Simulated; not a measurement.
# One crystal, many levels of theory: ZrS3 (layers cut from the bulk crystal), part 2 of 2

Wanted: a ladder of band gaps for ZrS3 (layers cut from the bulk crystal), cheapest first.

Density functionals, hybrids and G0W0, plane waves, PAW. Known limits of the many-body steps: not at the basis limit; coarse mesh for a sheet; no spin-orbit coupling.

So far. Step 4 (HSE06 on the 2×4×1 mesh): The gap stands +0.88 eV against PBE. Step 5 (PBE0 on the 2×4×1 mesh): The gap stands +1.59 eV against PBE.

In doubt: masses and optical values from hybrid runs of this build are listed as unsure (step 7), which bears on the screening that GW takes from such a start.

## Step 6: G0W0@PBE, 4×4×1 mesh, 442 empty bands, screening to 45 eV, PAW set soft_1 files

G0W0 replaces the xc potential by the self-energy, built once from these orbitals. Only a window of levels is corrected, while the sums run over the empty bands that the input names. This step takes PAW set soft_1 files.

This step: G0W0 on PBE, plane waves, PAW; PAW set soft_1.

Input file input.yaml:

```yaml
crystal:
  lattice:
    - [5.1089150974, 0.0, 0.0]
    - [0.0, 3.6117255699, 0.0]
    - [0.0, 0.0, 35.0]
  atoms:
    - { symbol: S, position: [0.8797050405, 0.75, 0.4157872515] }
    - { symbol: S, position: [0.4714491674, 0.75, 0.4158064238] }
    - { symbol: Zr, position: [0.6756376397, 0.25, 0.4605983688] }
    - { symbol: S, position: [0.175629567, 0.25, 0.4859499107] }
    - { symbol: S, position: [0.675641243, 0.75, 0.5140500893] }
    - { symbol: Zr, position: [0.1756331703, 0.75, 0.5394016312] }
    - { symbol: S, position: [0.3798216426, 0.25, 0.5841935762] }
    - { symbol: S, position: [0.9715657695, 0.25, 0.5842127485] }
  periodic: [true, true, false]
kpoints:
  mp_grid: { grid: [4, 4, 1] }
hamiltonian:
  xc: pbe
  pseudopotentials: { kind: paw, paw: { folder: soft_1 } }
scf:
  occupations: { method: fixed }
  convergence: { dr2_threshold: 1.0e-10 }
gw:
  n_empty_bands: 442
  ecut_chi: 45.0
  qp_bands: [v2, c2]
  qp_kpoints: band_edges
  screening: { model: contour_deformation }
```

On the command line:

```
> dft run input.yaml --threads 4 --pin off --max-ram 17510MiB --backend cpu --events-out ev --progress --plain --runs-dir out
```

Numbers of over 12 decimals in the logs are rounded to 6 here.

Log:

```text
[...]
Crystal: 8 atoms, lattice volume = 645.820 Å³
Basis set: ecut = 420 eV, 12585 PW (Γ)
Bands: 38, of which v1, the nominal top of the filled ones, is band 30 counted from 1 (29 counted from 0)
Symmetry: 4 space group operations
[...]
k-points: 9 of 16
[...]
3    31     -4.6106    -9.5923    -4.1584   -14.6518  0.7509    -3.6764    -3.7094  root
     3    32     -4.3390    -9.8543    -4.3728   -15.1857  0.7457    -3.3389    -3.3805  root
     6    29     -6.1563   -18.2181     2.1220   -15.8701  0.7409    -6.3837    -6.3823  root
     6    30     -6.1559   -18.2181     2.1220   -15.8700  0.7409    -6.3834    -6.3819  root
     6    31     -4.5118    -9.8402    -3.8346   -14.6259  0.7485    -3.5231    -3.5608  root
     6    32     -4.5112    -9.8402    -3.8355   -14.6266  0.7485    -3.5225    -3.5602  root
[key lines of the parts left out:]
SCF converged after 12 iterations
Free energy (F): -13789.871931 eV
Fermi energy:    -5.958426 eV
```

The job ended after 3.8 min (4 threads of Arm Neoverse V2, shared host; peak memory 4 GiB; 15 min of CPU time).

Numbers from this step:

```yaml
bands_summed: 472
plane_waves_in_the_screening_matrix: 429
g0w0_gap_on_the_mesh: 2.140 eV
k_of_the_valence_top: 0.25, 0, 0
k_of_the_conduction_bottom: 0, 0, 0
starting_gap_on_the_mesh: 1.093 eV
least_direct_g0w0_gap_on_the_computed_points: 2.193 eV
```

The gap on the mesh goes from 1.09 eV to 2.14 eV, a correction of +1.05 eV. Between the two edge states, bare exchange in place of the xc potential would open the gap by 7.20 eV, and correlation takes back 6.16 eV.

## Step 7: G0W0@HSE06, 4×4×1 mesh, 205 empty bands, screening to 27 eV, PAW set soft_1 files

One-shot GW remembers its start. Another functional's orbitals and levels show by how much. Bands and cutoff are not those of the step before, so part of the change comes from them.

This step: G0W0 on HSE06, plane waves, PAW; PAW set soft_1.

input.yaml: that of step 6 with these lines changed.

```diff
@@ -18,3 +18,3 @@
 hamiltonian:
-  xc: pbe
+  xc: hse06
   pseudopotentials: { kind: paw, paw: { folder: soft_1 } }
@@ -22,6 +22,5 @@
   occupations: { method: fixed }
-  convergence: { dr2_threshold: 1.0e-10 }
 gw:
-  n_empty_bands: 442
-  ecut_chi: 45.0
+  n_empty_bands: 205
+  ecut_chi: 27.0
   qp_bands: [v2, c2]
```

Log:

```text
[...]
Crystal: 8 atoms, lattice volume = 645.820 Å³
Basis set: ecut = 420 eV, 12585 PW (Γ)
Bands: 38, of which v1, the nominal top of the filled ones, is band 30 counted from 1 (29 counted from 0)
Symmetry: 4 space group operations
[...]
k-points: 9 of 16
[...]
SCF iter   7: F=-13789.865145 eV  HF=-13789.865185 eV  |F-HF|=3.99e-5  |Δ(HF+E_count)|=   3.34e-4  Δρ=1.02e-4  dr2=7.68e-5  ethr=1.38e-6  ⟨swp⟩=4.3  Hψ=1100  notcnv=0  defer=1
[...]
3    31     -4.3618    -9.1522    -3.6326   -13.7878  0.7993    -3.3415    -3.3588  root
     3    32     -4.0399    -9.4406    -3.8021   -14.2864  0.7948    -2.9762    -2.9962  root
     6    29     -6.8316   -18.2492     2.1754   -16.3690  0.7931    -6.5375    -6.5363  root
     6    30     -6.8312   -18.2491     2.1754   -16.3690  0.7931    -6.5371    -6.5359  root
     6    31     -4.2009    -9.4340    -3.4315   -13.9094  0.7978    -3.1381    -3.1571  root
     6    32     -4.2003    -9.4335    -3.4325   -13.9099  0.7978    -3.1375    -3.1565  root
[key lines of the parts left out:]
Free energy (F): -13798.215953 eV
Fermi energy:    -6.613912 eV
```

Run time: 16 min. Hardware: 4 threads; peak memory 13 GiB.

This step gave:

- bands summed: 235
- plane waves in the screening matrix: 219
- G0W0 gap on the mesh: 2.610 eV
- k of the valence top: 0.25, 0, 0
- k of the conduction bottom: 0, 0, 0
- starting gap on the mesh: 1.977 eV
- least direct G0W0 gap on the computed points: 2.648 eV

Against the run with 4×4×1 mesh, 442 empty bands, screening to 45 eV, PAW set soft_1 files on PBE, the gap moves by +0.47 eV, while the start moved by +0.88 eV.

## Step 8: All levels together

Times are wall times on 4 threads of Arm Neoverse V2, shared host, good to a factor of about two. G0W0 rows are gaps on the mesh, lowered by the amount that the mesh misses the start's edges, a rough step that assumes the same correction there, and left as they are where G0W0 moved an edge. Each GW time includes its own self-consistent start, and the row with a band path holds that path's cost.

```
     level   mesh  empty bands, cutoff  gap (eV)  least direct gap (eV)     time
       PBE  4×6×1                    -      1.09                   1.18     15 s
   PBE+SOC  4×6×1                    -      1.08                   1.16  2.3 min
     HSE06  2×4×1                    -      1.97                   2.06  2.8 min
      PBE0  2×4×1                    -      2.68                   2.78  3.3 min
  G0W0@PBE  4×4×1           442, 45 eV      2.13                      -  3.8 min
G0W0@HSE06  4×4×1           205, 27 eV      2.60                      -   16 min
```

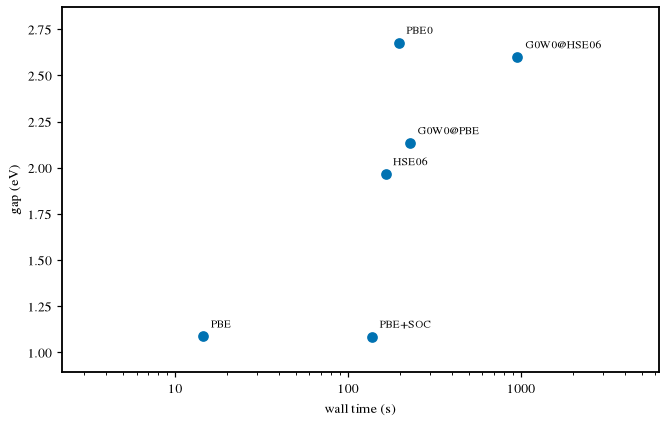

Gap against wall time for each level.

## Step 9: Summary of results

```yaml
pbe: 1.09 eV
pbe_soc: 1.08 eV
hse06: 1.97 eV
pbe0: 2.68 eV
g0w0_pbe: 2.13 eV (472 bands)
g0w0_hse06: 2.60 eV (235 bands)
how_g0w0_is_read: gap on the mesh, lowered by the amount that the mesh misses the start's edges, a rough step that assumes the same correction there
known_limits: not at the basis limit; coarse mesh for a sheet; no spin-orbit coupling
```

In words: The lowest rung within 0.25 eV of G0W0@PBE is HSE06 (1.97 eV), though that yardstick moves with the start of G0W0. Of the functionals, HSE06 lies nearest G0W0@PBE (−0.17 eV). The G0W0 values span 0.47 eV over their starting points, which themselves span 0.88 eV; the highest and lowest are at different counts of bands, so the spread is not like for like. PBE0 lies 0.71 eV above HSE06, from the long-range exchange that HSE06 screens away. Spin-orbit coupling changes the PBE gap by −0.001 eV; only rows marked SOC hold it. The G0W0 rows differ in bands and cutoff, so their differences hold a basis part of either sign. Bands and cutoff are finite, so the gap is not at the basis limit. The miss can reach some tenths of an eV and take either sign; the mesh is an error of its own. Mesh or cutoff lie under what a gap needs, so these runs test behaviour and cost; their gaps are not to be quoted. The mesh in the plane is coarse for a sheet; gap and any exciton binding can still move on denser ones.

[Paths, hosts, dates, memory and timing lines, banners, echoed tables and standing remarks are left out of the program output.]

[Logs are printed without paths, hosts, clocks, repeated set-up lines and the standing remarks that a program may print on its own settings, such as how far it seeks lower states.]

[Runs of the session that timed out or met a known fault of the program may be left out.]

[Cells called generated may have been cut or substituted from an entry of the Crystallography Open Database or the Materials Project.]

[Hosts, paths, dates, database ids (printed as entryN), source tags and the programs' standing remarks are cut or masked in the printed files.]
